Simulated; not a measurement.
**Geometry relaxation of Ta₄Pt₂Au (part 1 of 3)**

The run: geometry relaxation of Ta₄Pt₂Au (I422, 7 atoms in the cell). Method and program: DFT PBE, scalar-relativistic, plane waves, PAW, no spin polarisation.

The structure was made by a generator, so it may or may not be a known phase. Figures and captions count atoms from 1; the log counts them from 0 in places.

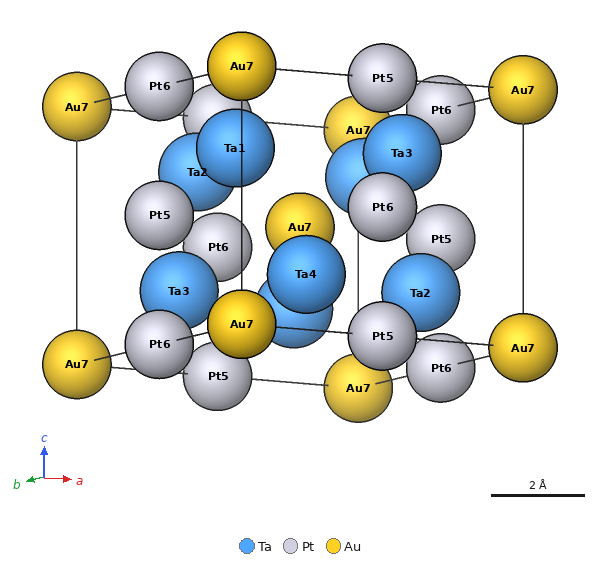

*The starting structure (spheres-only view of the cell 2 times as large as that of the calculation, set on its symmetry axes, seen at an oblique angle; atoms are numbered from 1 in the order of the input). An atom can appear more than once, as a periodic image.*

### Input file
```yaml
crystal:
  lattice:
    - [-3.53963151, 3.53963151, 2.82896833]
    - [3.53963151, -3.53963151, 2.82896833]
    - [3.53963151, 3.53963151, -2.82896833]
  atoms:
    - { symbol: Ta, position: [0.07947153, 0.92052847, 0.5] }
    - { symbol: Ta, position: [0.57947153, 0.07947153, 0.15894306] }
    - { symbol: Ta, position: [0.92052847, 0.42052847, 0.84105694] }
    - { symbol: Ta, position: [0.42052847, 0.57947153, 0.5] }
    - { symbol: Pt, position: [0.0, 0.5, 0.5] }
    - { symbol: Pt, position: [0.5, 0.0, 0.5] }
    - { symbol: Au, position: [0.0, 0.0, 0.0] }
basis:
  ecutwfc: 420
kpoints:
  mp_grid: { grid: [4, 4, 4] }
hamiltonian:
  xc: pbe
scf:
  occupations: { method: gaussian, width: 0.1 }
  lower_state_search: "off"
output:
  forces: true
  stress: true
  eigenvalues: true
relax:
  adjacent_minimum: "off"
  f_tol: 0.04
  max_steps: 70
  cell: { stress_tol: 0.4 }
```

Run on 1 thread of Intel Xeon (Sapphire Rapids), 16 GiB of memory available, shared host.

Run as:
```bash
dft run input.yaml --threads 1 --pin off --max-ram 2560MiB --backend cpu --events-out ev --progress --plain --runs-dir out
```

### Output
```
Engine: dft, x86_64-unknown-linux-gnu
Pseudopotentials: kind: paw
Pseudopotential: Ta, paw, valence charge 13, recommended cutoff 420 eV (normal), Ta.paw
Pseudopotential: Pt, paw, valence charge 18, recommended cutoff 420 eV (normal), Pt.paw
Pseudopotential: Au, paw, valence charge 19, recommended cutoff 420 eV (normal), Au.paw
Functional definition: PBE
  parameter kappa = 0.804
  parameter beta = 0.06672455060314922
  exchange = pbe_x(kappa = kappa, mu = beta*pi^2/3)
  correlation = pbe_c(beta = beta)
Crystal: 7 atoms, lattice volume = 141.776 Å³
Basis set: ecut = 420 eV, 2797 PW (Γ), exchange–correlation on 80×80×80 points (8 copies of the dense FFT grid, shifted against one another)
Bands: 65, of which v1, the nominal top of the filled ones, is band 54 counted from 1 (53 counted from 0)
Symmetry: 8 space group operations
Space group: I422 (ITA 97), of the structure as read, at distance tolerance 5.2e-5 Å
k-points: 13 of 64 (time reversal used)
Non-local potential: Ta, projectors of the file, l = 0: 3, l = 1: 2, l = 2: 2, l = 3: 1
Non-local potential: Pt, projectors of the file, l = 0: 3, l = 1: 2, l = 2: 2, l = 3: 1
Non-local potential: Au, projectors of the file, l = 0: 3, l = 1: 2, l = 2: 2, l = 3: 1
PAW form: soft (Blöchl's): semilocal exchange-correlation on the pseudo side does not see the compensation charge
PAW one-centre angular grid: Ta, 590 points (default); XC on 64 Gauss nodes
PAW one-centre angular grid: Pt, 590 points (default); XC on 64 Gauss nodes
PAW one-centre angular grid: Au, 590 points (default); XC on 64 Gauss nodes
Initial density: superposition of atomic densities (neutral atoms: chi_scale 0, normalization atom), corrected by the library's trained network
Initial wavefunctions: pseudopotential atomic-orbital guess
Functional: x = pbe(κ = 0.804, μ = 0.2195149727645171), c = pbe(β = 0.06672455060314922)
SCF iter   1: F=—  HF=-77911.429828 eV  |F-HF|=—  |Δ(HF+E_count)|=         —  Δρ=1.17e-2  dr2=2.55e-1  ethr=1.77e-3  ⟨swp⟩=5.5  Hψ=2898  notcnv=0
preconditioner: auto → LDOS  [metal: Δε(μ)=0.054 eV  Ē_g=6.362 eV  σ=0.100 eV  W_gap=0.28  n_scr=46 (ndim 8)  ℏωp=22.3 eV  f_vac=0.012  D(μ)=5.69/eV (n_scr^D=46)  β→1.0]
SCF iter   2: F=—  HF=-77911.375564 eV  |F-HF|=—  |Δ(HF+E_count)|=   5.43e-2  Δρ=4.61e-3  dr2=2.87e-2  ethr=2.38e-4  ⟨swp⟩=2.5  Hψ=1503  notcnv=0  defer=42
SCF iter   3: F=—  HF=-77911.372428 eV  |F-HF|=—  |Δ(HF+E_count)|=   3.14e-3  Δρ=2.10e-3  dr2=7.24e-3  ethr=2.68e-5  ⟨swp⟩=2.0  Hψ=1392  notcnv=0  defer=42
SCF iter   4: F=—  HF=-77911.370970 eV  |F-HF|=—  |Δ(HF+E_count)|=   1.46e-3  Δρ=5.74e-4  dr2=7.43e-4  ethr=6.77e-6  ⟨swp⟩=2.0  Hψ=1102  notcnv=0  defer=42
SCF iter   5: F=—  HF=-77911.370788 eV  |F-HF|=—  |Δ(HF+E_count)|=   1.82e-4  Δρ=1.42e-4  dr2=4.87e-5  ethr=6.94e-7  ⟨swp⟩=2.7  Hψ=1351  notcnv=0  defer=42
SCF iter   6: F=—  HF=-77911.370779 eV  |F-HF|=—  |Δ(HF+E_count)|=   8.92e-6  Δρ=2.59e-5  dr2=1.43e-6  ethr=4.55e-8  ⟨swp⟩=2.0  Hψ=1145  notcnv=0  defer=39
SCF iter   7: F=—  HF=-77911.370779 eV  |F-HF|=—  |Δ(HF+E_count)|=   2.17e-8  Δρ=1.05e-5  dr2=1.50e-7  ethr=1.33e-9  ⟨swp⟩=2.0  Hψ=1506  notcnv=0  defer=39
SCF iter   8: F=-77911.370779 eV  HF=-77911.370779 eV  |F-HF|=2.68e-9  |Δ(HF+E_count)|=   1.44e-8  Δρ=1.82e-6  dr2=3.17e-9  ethr=9.35e-11  ⟨swp⟩=10.1  Hψ=3074  notcnv=0
SCF 1 converged in 8 iterations: F = -77911.370779 eV  dr2 = 3.17e-9
  greatest PAW one-centre occupation: 1.001 electrons in one spin orbital (limit 2), on the Au atom at site 6 (counted from 0), in its partial waves of l = 0
relax step   1: F+E_penalty+E_count = -77911.37077900 eV  Δ(F+E_penalty+E_count) = +0.000e0 eV  max|allowed force component| = 9.112e0 eV/Å  Δτ_max = 0.0000 Å  P = +46.501 GPa  Ω = 141.776 Å³  (8 SCF iters, dr2 threshold 1.00e-7 eV, accepted)
Crystal: 7 atoms, lattice volume = 150.338 Å³
Basis set: ecut = 420 eV, 2909 PW (Γ), exchange–correlation on 80×80×80 points (8 copies of the dense FFT grid, shifted against one another)
Initial density: handed on by an earlier stage of this run
Initial wavefunctions: those handed on with the density
iter 1 solved again at ethr=1.08e-3 eV; its pass at ethr=3.10e-3 eV (dr2=1.16e0 eV) is discarded
SCF iter   1: F=—  HF=-77919.403275 eV  |F-HF|=—  |Δ(HF+E_count)|=         —  Δρ=2.37e-2  dr2=1.15e0  ethr=1.08e-3  ⟨swp⟩=1.0  Hψ=3907  notcnv=0
preconditioner: auto → LDOS  [metal: Δε(μ)=0.060 eV  Ē_g=5.608 eV  σ=0.100 eV  W_gap=0.30  n_scr=46 (ndim 8)  ℏωp=21.6 eV  f_vac=0.014  D(μ)=5.80/eV (n_scr^D=46)  β→1.0]
SCF iter   2: F=—  HF=-77919.265223 eV  |F-HF|=—  |Δ(HF+E_count)|=   1.38e-1  Δρ=9.09e-3  dr2=1.61e-1  ethr=1.07e-3  ⟨swp⟩=3.3  Hψ=1646  notcnv=0
SCF iter   3: F=—  HF=-77919.229756 eV  |F-HF|=—  |Δ(HF+E_count)|=   3.55e-2  Δρ=2.46e-3  dr2=1.17e-2  ethr=1.50e-4  ⟨swp⟩=2.0  Hψ=1567  notcnv=0  defer=39
SCF iter   4: F=—  HF=-77919.227940 eV  |F-HF|=—  |Δ(HF+E_count)|=   1.82e-3  Δρ=6.54e-4  dr2=7.11e-4  ethr=1.10e-5  ⟨swp⟩=2.0  Hψ=1398  notcnv=0  defer=39
SCF iter   5: F=—  HF=-77919.227793 eV  |F-HF|=—  |Δ(HF+E_count)|=   1.47e-4  Δρ=1.51e-4  dr2=3.07e-5  ethr=6.65e-7  ⟨swp⟩=2.0  Hψ=1414  notcnv=0  defer=39
SCF iter   6: F=—  HF=-77919.227800 eV  |F-HF|=—  |Δ(HF+E_count)|=   6.90e-6  Δρ=4.28e-5  dr2=2.89e-6  ethr=2.87e-8  ⟨swp⟩=2.0  Hψ=1295  notcnv=0  defer=39
SCF iter   7: F=-77919.227800 eV  HF=-77919.227801 eV  |F-HF|=8.04e-8  |Δ(HF+E_count)|=   6.91e-7  Δρ=1.21e-5  dr2=2.72e-7  ethr=6.54e-10  ⟨swp⟩=10.5  Hψ=3421  notcnv=0
SCF 2 converged in 7 iterations: F = -77919.227800 eV  dr2 = 2.72e-7
relax step   2: F+E_penalty+E_count = -77919.22780046 eV  Δ(F+E_penalty+E_count) = -7.857e0 eV  max|allowed force component| = 3.161e0 eV/Å  Δτ_max = 0.1950 Å  P = +4.468 GPa  Ω = 150.338 Å³  energy of the carried Pulay correction = -3.709e-3 eV  (7 SCF iters, dr2 threshold 7.00e-7 eV, accepted)
Crystal: 7 atoms, lattice volume = 136.903 Å³
Basis set: ecut = 420 eV, 2677 PW (Γ), exchange–correlation on 80×80×80 points (8 copies of the dense FFT grid, shifted against one another)
iter 1 solved again at ethr=2.30e-3 eV; its pass at ethr=3.10e-3 eV (dr2=2.46e0 eV) is discarded
SCF iter   1: F=—  HF=-77922.150521 eV  |F-HF|=—  |Δ(HF+E_count)|=         —  Δρ=3.23e-2  dr2=2.49e0  ethr=2.30e-3  ⟨swp⟩=1.0  Hψ=3977  notcnv=0
preconditioner: auto → Kerker (q_TF=auto, 2.619 Å⁻¹)  [metal: Δε(μ)=0.048 eV  Ē_g=5.440 eV  σ=0.100 eV  W_gap=0.27  n_scr=46 (ndim 8)  ℏωp=22.7 eV  f_vac=0.005  D(μ)=7.98/eV (n_scr^D=70)]
SCF iter   2: F=—  HF=-77921.872692 eV  |F-HF|=—  |Δ(HF+E_count)|=   2.78e-1  Δρ=1.70e-2  dr2=6.94e-1  ethr=2.30e-3  ⟨swp⟩=1.2  Hψ=847  notcnv=0
SCF iter   3: F=—  HF=-77921.754647 eV  |F-HF|=—  |Δ(HF+E_count)|=   1.18e-1  Δρ=2.74e-3  dr2=1.97e-2  ethr=6.48e-4  ⟨swp⟩=2.0  Hψ=1091  notcnv=0  defer=36
SCF iter   4: F=—  HF=-77921.752325 eV  |F-HF|=—  |Δ(HF+E_count)|=   2.32e-3  Δρ=5.84e-4  dr2=3.22e-4  ethr=1.84e-5  ⟨swp⟩=2.0  Hψ=1159  notcnv=0  defer=36
SCF iter   5: F=—  HF=-77921.752337 eV  |F-HF|=—  |Δ(HF+E_count)|=   1.24e-5  Δρ=1.16e-4  dr2=2.60e-5  ethr=3.01e-7  ⟨swp⟩=2.2  Hψ=1488  notcnv=0  defer=36
SCF iter   6: F=—  HF=-77921.752335 eV  |F-HF|=—  |Δ(HF+E_count)|=   1.91e-6  Δρ=2.59e-5  dr2=1.06e-6  ethr=2.43e-8  ⟨swp⟩=2.0  Hψ=1488  notcnv=0  defer=36
SCF iter   7: F=-77921.752335 eV  HF=-77921.752335 eV  |F-HF|=1.97e-8  |Δ(HF+E_count)|=   5.89e-8  Δρ=7.90e-6  dr2=8.95e-8  ethr=6.54e-10  ⟨swp⟩=9.6  Hψ=3313  notcnv=0
SCF 3 converged in 7 iterations: F = -77921.752335 eV  dr2 = 8.95e-8
  greatest PAW one-centre occupation: 1.000 electrons in one spin orbital (limit 2), on the Au atom at site 6 (counted from 0), in its partial waves of l = 0
relax step   3: F+E_penalty+E_count = -77921.75233533 eV  Δ(F+E_penalty+E_count) = -2.525e0 eV  max|allowed force component| = 2.306e0 eV/Å  Δτ_max = 0.1946 Å  P = +6.327 GPa  Ω = 136.903 Å³  energy of the carried Pulay correction = +2.213e-3 eV  (7 SCF iters, dr2 threshold 7.00e-7 eV, accepted)
Crystal: 7 atoms, lattice volume = 130.604 Å³
Basis set: ecut = 420 eV, 2581 PW (Γ), exchange–correlation on 80×80×80 points (8 copies of the dense FFT grid, shifted against one another)
iter 1 solved again at ethr=1.55e-3 eV; its pass at ethr=3.10e-3 eV (dr2=1.66e0 eV) is discarded
SCF iter   1: F=—  HF=-77923.742023 eV  |F-HF|=—  |Δ(HF+E_count)|=         —  Δρ=2.84e-2  dr2=1.68e0  ethr=1.55e-3  ⟨swp⟩=1.0  Hψ=3825  notcnv=0
preconditioner: auto → Kerker (q_TF=auto, 2.639 Å⁻¹)  [metal: Δε(μ)=0.040 eV  Ē_g=5.628 eV  σ=0.100 eV  W_gap=0.22  n_scr=46 (ndim 8)  ℏωp=23.2 eV  f_vac=0.002  D(μ)=6.94/eV (n_scr^D=70)]
SCF iter   2: F=—  HF=-77923.537185 eV  |F-HF|=—  |Δ(HF+E_count)|=   2.05e-1  Δρ=1.54e-2  dr2=5.28e-1  ethr=1.55e-3  ⟨swp⟩=1.6  Hψ=895  notcnv=0
SCF iter   3: F=—  HF=-77923.434833 eV  |F-HF|=—  |Δ(HF+E_count)|=   1.02e-1  Δρ=2.25e-3  dr2=1.16e-2  ethr=4.93e-4  ⟨swp⟩=2.1  Hψ=1201  notcnv=0  defer=8
SCF iter   4: F=—  HF=-77923.432518 eV  |F-HF|=—  |Δ(HF+E_count)|=   2.31e-3  Δρ=5.04e-4  dr2=6.61e-4  ethr=1.08e-5  ⟨swp⟩=2.1  Hψ=1283  notcnv=0  defer=8
SCF iter   5: F=—  HF=-77923.432427 eV  |F-HF|=—  |Δ(HF+E_count)|=   9.20e-5  Δρ=1.74e-4  dr2=8.37e-5  ethr=6.17e-7  ⟨swp⟩=2.5  Hψ=1280  notcnv=0  defer=8
SCF iter   6: F=—  HF=-77923.432410 eV  |F-HF|=—  |Δ(HF+E_count)|=   1.63e-5  Δρ=6.17e-5  dr2=1.38e-5  ethr=7.83e-8  ⟨swp⟩=2.0  Hψ=1436  notcnv=0  defer=8
SCF iter   7: F=—  HF=-77923.432409 eV  |F-HF|=—  |Δ(HF+E_count)|=   1.71e-6  Δρ=2.24e-5  dr2=1.24e-6  ethr=1.29e-8  ⟨swp⟩=2.0  Hψ=1039  notcnv=0  defer=8
SCF iter   8: F=-77923.432409 eV  HF=-77923.432409 eV  |F-HF|=7.33e-9  |Δ(HF+E_count)|=   6.59e-8  Δρ=6.61e-6  dr2=7.49e-8  ethr=6.54e-10  ⟨swp⟩=8.8  Hψ=3181  notcnv=0
SCF 4 converged in 8 iterations: F = -77923.432409 eV  dr2 = 7.49e-8
relax step   4: F+E_penalty+E_count = -77923.43240862 eV  Δ(F+E_penalty+E_count) = -1.680e0 eV  max|allowed force component| = 9.821e-1 eV/Å  Δτ_max = 0.1916 Å  P = +6.210 GPa  Ω = 130.604 Å³  energy of the carried Pulay correction = +5.190e-3 eV  (8 SCF iters, dr2 threshold 7.00e-7 eV, accepted)
Crystal: 7 atoms, lattice volume = 130.739 Å³
Basis set: ecut = 420 eV, 2557 PW (Γ), exchange–correlation on 80×80×80 points (8 copies of the dense FFT grid, shifted against one another)
iter 1 solved again at ethr=2.29e-4 eV; its pass at ethr=3.10e-3 eV (dr2=2.46e-1 eV) is discarded
SCF iter   1: F=—  HF=-77923.757159 eV  |F-HF|=—  |Δ(HF+E_count)|=         —  Δρ=1.61e-2  dr2=2.47e-1  ethr=2.29e-4  ⟨swp⟩=1.2  Hψ=3895  notcnv=0
preconditioner: auto → Kerker (q_TF=auto, 2.639 Å⁻¹)  [metal: Δε(μ)=0.031 eV  Ē_g=5.755 eV  σ=0.100 eV  W_gap=0.17  n_scr=38 (ndim 8)  ℏωp=23.2 eV  f_vac=0.003  D(μ)=8.74/eV (n_scr^D=94)]
SCF iter   2: F=—  HF=-77923.714079 eV  |F-HF|=—  |Δ(HF+E_count)|=   4.31e-2  Δρ=9.05e-3  dr2=8.36e-2  ethr=2.29e-4  ⟨swp⟩=1.0  Hψ=845  notcnv=0
SCF iter   3: F=—  HF=-77923.694070 eV  |F-HF|=—  |Δ(HF+E_count)|=   2.00e-2  Δρ=9.21e-4  dr2=1.15e-3  ethr=7.81e-5  ⟨swp⟩=2.0  Hψ=1278  notcnv=0
SCF iter   4: F=—  HF=-77923.693974 eV  |F-HF|=—  |Δ(HF+E_count)|=   9.58e-5  Δρ=1.77e-4  dr2=7.10e-5  ethr=1.08e-6  ⟨swp⟩=2.0  Hψ=1194  notcnv=0
SCF iter   5: F=—  HF=-77923.693971 eV  |F-HF|=—  |Δ(HF+E_count)|=   2.35e-6  Δρ=6.09e-5  dr2=9.88e-6  ethr=6.64e-8  ⟨swp⟩=2.0  Hψ=1135  notcnv=0
SCF iter   6: F=—  HF=-77923.693971 eV  |F-HF|=—  |Δ(HF+E_count)|=   5.05e-7  Δρ=2.21e-5  dr2=1.32e-6  ethr=9.23e-9  ⟨swp⟩=2.0  Hψ=1094  notcnv=0
SCF iter   7: F=-77923.693971 eV  HF=-77923.693971 eV  |F-HF|=4.12e-8  |Δ(HF+E_count)|=   1.79e-8  Δρ=8.59e-6  dr2=1.96e-7  ethr=6.54e-10  ⟨swp⟩=6.4  Hψ=3069  notcnv=0
SCF 5 converged in 7 iterations: F = -77923.693971 eV  dr2 = 1.96e-7
relax step   5: F+E_penalty+E_count = -77923.69397097 eV  Δ(F+E_penalty+E_count) = -2.616e-1 eV  max|allowed force component| = 3.445e-1 eV/Å  Δτ_max = 0.1312 Å  P = +4.080 GPa  Ω = 130.739 Å³  energy of the carried Pulay correction = +5.125e-3 eV  (7 SCF iters, dr2 threshold 7.00e-7 eV, accepted)
Crystal: 7 atoms, lattice volume = 132.160 Å³
Basis set: ecut = 420 eV, 2565 PW (Γ), exchange–correlation on 80×80×80 points (8 copies of the dense FFT grid, shifted against one another)
iter 1 solved again at ethr=5.47e-5 eV; its pass at ethr=3.10e-3 eV (dr2=5.86e-2 eV) is discarded
SCF iter   1: F=—  HF=-77923.944060 eV  |F-HF|=—  |Δ(HF+E_count)|=         —  Δρ=5.65e-3  dr2=5.96e-2  ethr=5.47e-5  ⟨swp⟩=1.8  Hψ=3677  notcnv=0
preconditioner: auto → Kerker (q_TF=auto, 2.634 Å⁻¹)  [metal: Δε(μ)=0.058 eV  Ē_g=5.726 eV  σ=0.100 eV  W_gap=0.31  n_scr=46 (ndim 8)  ℏωp=23.1 eV  f_vac=0.003  D(μ)=5.93/eV (n_scr^D=46)]
SCF iter   2: F=—  HF=-77923.934205 eV  |F-HF|=—  |Δ(HF+E_count)|=   9.86e-3  Δρ=3.19e-3  dr2=1.96e-2  ethr=5.47e-5  ⟨swp⟩=1.0  Hψ=845  notcnv=0
SCF iter   3: F=—  HF=-77923.929161 eV  |F-HF|=—  |Δ(HF+E_count)|=   5.04e-3  Δρ=3.73e-4  dr2=1.95e-4  ethr=1.83e-5  ⟨swp⟩=2.0  Hψ=1128  notcnv=0
SCF iter   4: F=—  HF=-77923.929145 eV  |F-HF|=—  |Δ(HF+E_count)|=   1.52e-5  Δρ=1.10e-4  dr2=1.23e-5  ethr=1.83e-7  ⟨swp⟩=2.2  Hψ=1337  notcnv=0
SCF iter   5: F=—  HF=-77923.929146 eV  |F-HF|=—  |Δ(HF+E_count)|=   7.75e-7  Δρ=2.64e-5  dr2=9.37e-7  ethr=1.15e-8  ⟨swp⟩=2.1  Hψ=1199  notcnv=0
SCF iter   6: F=-77923.929146 eV  HF=-77923.929146 eV  |F-HF|=1.94e-8  |Δ(HF+E_count)|=   1.15e-7  Δρ=7.18e-6  dr2=6.62e-8  ethr=6.54e-10  ⟨swp⟩=7.3  Hψ=3197  notcnv=0
SCF 6 converged in 6 iterations: F = -77923.929146 eV  dr2 = 6.62e-8
relax step   6: F+E_penalty+E_count = -77923.92914624 eV  Δ(F+E_penalty+E_count) = -2.352e-1 eV  max|allowed force component| = 3.245e-1 eV/Å  Δτ_max = 0.0244 Å  P = +0.635 GPa  Ω = 132.160 Å³  energy of the carried Pulay correction = +4.442e-3 eV  (6 SCF iters, dr2 threshold 7.00e-7 eV, accepted)
Crystal: 7 atoms, lattice volume = 132.839 Å³
Basis set: ecut = 420 eV, 2605 PW (Γ), exchange–correlation on 80×80×80 points (8 copies of the dense FFT grid, shifted against one another)
iter 1 solved again at ethr=3.97e-5 eV; its pass at ethr=3.10e-3 eV (dr2=4.25e-2 eV) is discarded
SCF iter   1: F=—  HF=-77924.016253 eV  |F-HF|=—  |Δ(HF+E_count)|=         —  Δρ=7.15e-3  dr2=4.30e-2  ethr=3.97e-5  ⟨swp⟩=1.8  Hψ=4037  notcnv=0
preconditioner: auto → Resta (q_TF=auto, 2.632 Å⁻¹)  ε∞=17.6  [insulator: Δε(μ)=0.127 eV  Ē_g=5.651 eV  σ=0.100 eV  W_gap=0.56  n_scr=46 (ndim 8)  ℏωp=23.0 eV  f_vac=0.003  D(μ)=5.49/eV (n_scr^D=46)  ε∞_Penn≈17.6]
SCF iter   2: F=—  HF=-77924.009602 eV  |F-HF|=—  |Δ(HF+E_count)|=   6.65e-3  Δρ=3.98e-3  dr2=1.38e-2  ethr=3.97e-5  ⟨swp⟩=1.0  Hψ=845  notcnv=0
SCF iter   3: F=—  HF=-77924.006829 eV  |F-HF|=—  |Δ(HF+E_count)|=   2.77e-3  Δρ=3.34e-4  dr2=1.31e-4  ethr=1.29e-5  ⟨swp⟩=2.0  Hψ=1267  notcnv=0
SCF iter   4: F=—  HF=-77924.006832 eV  |F-HF|=—  |Δ(HF+E_count)|=   3.71e-6  Δρ=7.34e-5  dr2=6.78e-6  ethr=1.22e-7  ⟨swp⟩=2.1  Hψ=1256  notcnv=0
iter 5 did not close the SCF: its close was put off for the readings that it lacked (scf_convergence_deferred on its scf_iter line)
SCF iter   5: F=-77924.006832 eV  HF=-77924.006832 eV  |F-HF|=1.83e-7  |Δ(HF+E_count)|=   9.67e-8  Δρ=1.75e-5  dr2=5.24e-7  ethr=6.34e-9  ⟨swp⟩=2.0  Hψ=1536  notcnv=0
SCF iter   6: F=-77924.006832 eV  HF=-77924.006832 eV  |F-HF|=5.09e-10  |Δ(HF+E_count)|=   1.58e-8  Δρ=4.98e-6  dr2=3.60e-8  ethr=4.90e-10  ⟨swp⟩=4.5  Hψ=3441  notcnv=0
SCF 7 converged in 6 iterations: F = -77924.006832 eV  dr2 = 3.60e-8
relax step   7: F+E_penalty+E_count = -77924.00683228 eV  Δ(F+E_penalty+E_count) = -7.769e-2 eV  max|allowed force component| = 7.118e-2 eV/Å  Δτ_max = 0.0708 Å  P = -1.128 GPa  Ω = 132.839 Å³  energy of the carried Pulay correction = +4.118e-3 eV  (6 SCF iters, dr2 threshold 7.00e-7 eV, accepted)
Crystal: 7 atoms, lattice volume = 132.104 Å³
iter 1 solved again at ethr=8.62e-6 eV; its pass at ethr=3.10e-3 eV (dr2=9.22e-3 eV) is discarded
SCF iter   1: F=—  HF=-77924.018242 eV  |F-HF|=—  |Δ(HF+E_count)|=         —  Δρ=2.23e-3  dr2=8.58e-3  ethr=8.62e-6  ⟨swp⟩=2.0  Hψ=4027  notcnv=0
preconditioner: auto → Resta (q_TF=auto, 2.634 Å⁻¹)  ε∞=17.6  [insulator: Δε(μ)=0.148 eV  Ē_g=5.659 eV  σ=0.100 eV  W_gap=0.65  n_scr=46 (ndim 8)  ℏωp=23.1 eV  f_vac=0.003  D(μ)=5.01/eV (n_scr^D=46)  ε∞_Penn≈17.6]
SCF iter   2: F=—  HF=-77924.016944 eV  |F-HF|=—  |Δ(HF+E_count)|=   1.30e-3  Δρ=1.16e-3  dr2=2.23e-3  ethr=8.02e-6  ⟨swp⟩=1.5  Hψ=926  notcnv=0  defer=1
SCF iter   3: F=—  HF=-77924.016449 eV  |F-HF|=—  |Δ(HF+E_count)|=   4.95e-4  Δρ=1.41e-4  dr2=3.10e-5  ethr=2.08e-6  ⟨swp⟩=2.0  Hψ=1169  notcnv=0  defer=1
SCF iter   4: F=—  HF=-77924.016441 eV  |F-HF|=—  |Δ(HF+E_count)|=   7.95e-6  Δρ=3.05e-5  dr2=9.66e-7  ethr=2.89e-8  ⟨swp⟩=2.0  Hψ=1241  notcnv=0  defer=1
iter 5 did not close the SCF: its close was put off for the readings that it lacked (scf_convergence_deferred on its scf_iter line)
SCF iter   5: F=-77924.016441 eV  HF=-77924.016441 eV  |F-HF|=4.55e-8  |Δ(HF+E_count)|=   2.73e-8  Δρ=8.38e-6  dr2=9.71e-8  ethr=9.03e-10  ⟨swp⟩=2.0  Hψ=1531  notcnv=0  defer=1
SCF iter   6: F=-77924.016441 eV  HF=-77924.016441 eV  |F-HF|=1.16e-10  |Δ(HF+E_count)|=   6.14e-9  Δρ=2.12e-6  dr2=7.18e-9  ethr=9.08e-11  ⟨swp⟩=4.7  Hψ=2831  notcnv=0
SCF 8 converged in 6 iterations: F = -77924.016441 eV  dr2 = 7.18e-9
```

Time and hardware: the PBE cell relaxation behind this (7 atoms in its input) took 1.9 min (wall time) on one thread of Intel Xeon Platinum 8488C (Sapphire Rapids). The machine was shared with other jobs. The program was a development build.
